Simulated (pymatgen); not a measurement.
# FeB seen with X-rays and with neutrons

FeB, tetragonal, space group I4₁/amd (No. 141), a = 2.918 Å and c = 15.334 Å (computed by DFT). Both patterns were computed from this one structure by kinematic theory, for Ag Kα radiation (0.5609 Å) and neutrons of 1.622 Å (nuclear scattering alone). The axis d doesn’t depend on the wavelength, so lines of the same planes stand at the same place.

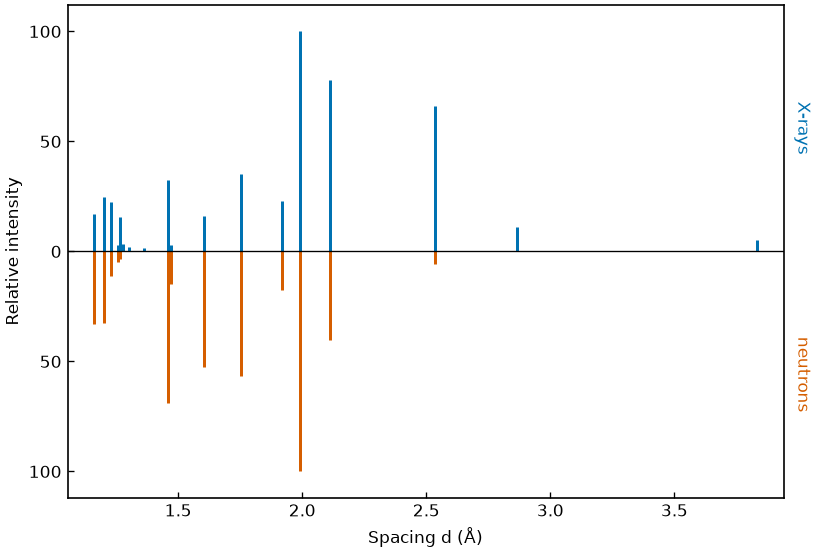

(112), at d = 1.992 Å, is the strongest line with both in the range shown. (200) goes from 32 % with X-rays to 69 % with neutrons. (103) goes from 66 % with X-rays to 6 % with neutrons. X-rays scatter from electrons, so Fe with 26 of them outweighs B with 5, and the atoms' scattering falls off towards small d. Neutrons scatter from nuclei, without such a fall-off, and with scattering lengths that have nothing to do with the number of electrons: 9.4 fm for Fe and 5.3 fm for B. Both patterns are scaled to their strongest line in the range shown; lines under about 2 % are missing. The structure is taken as given: this run doesn't tell whether it is the form that the compound takes at room conditions.

Measured cost of the runs behind these results (pymatgen, FeB), all on 1 thread of Arm Neoverse V2, shared host:

| run | wall time |
| --- | --- |
| X-ray powder pattern | 1.3 s |
| neutron powder pattern | 1.3 s |
